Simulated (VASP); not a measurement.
# Electron bands of MgB₂

MgB₂ (space group P6/mmm, No. 191), a = 3.041 Å and c = 3.427 Å. The bands below were taken from an LDA calculation by VASP (10 × 10 × 8 k-points). Zero is the Fermi level.

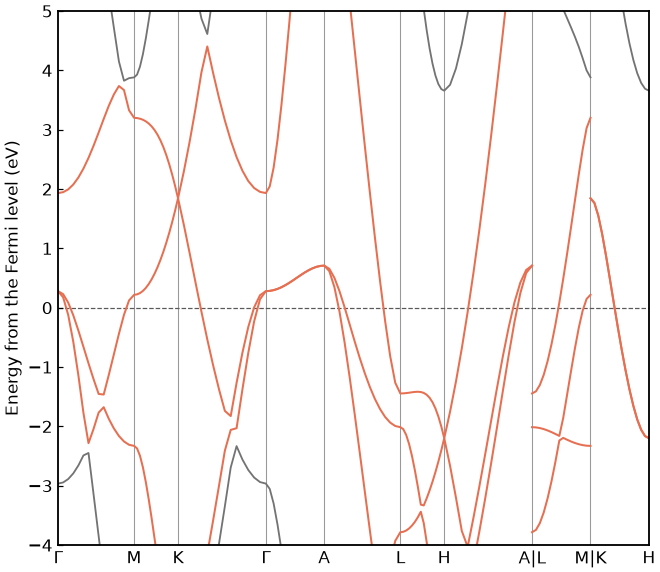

There is no gap: three bands pass through the Fermi level on the path. The lowest of them runs from −6.15 eV at K to 0.71 eV at A. Another, higher up, runs from −4.03 eV between H and A (about 27 % of the way from H) to 1.84 eV at K.

Run time: 18 s on 2 MPI ranks of AMD EPYC 7R43 (Zen 3), shared host (VASP, SCF and bands, LDA, MgB2, 3 atoms, k-mesh 10×10×8, cutoff 420 eV).
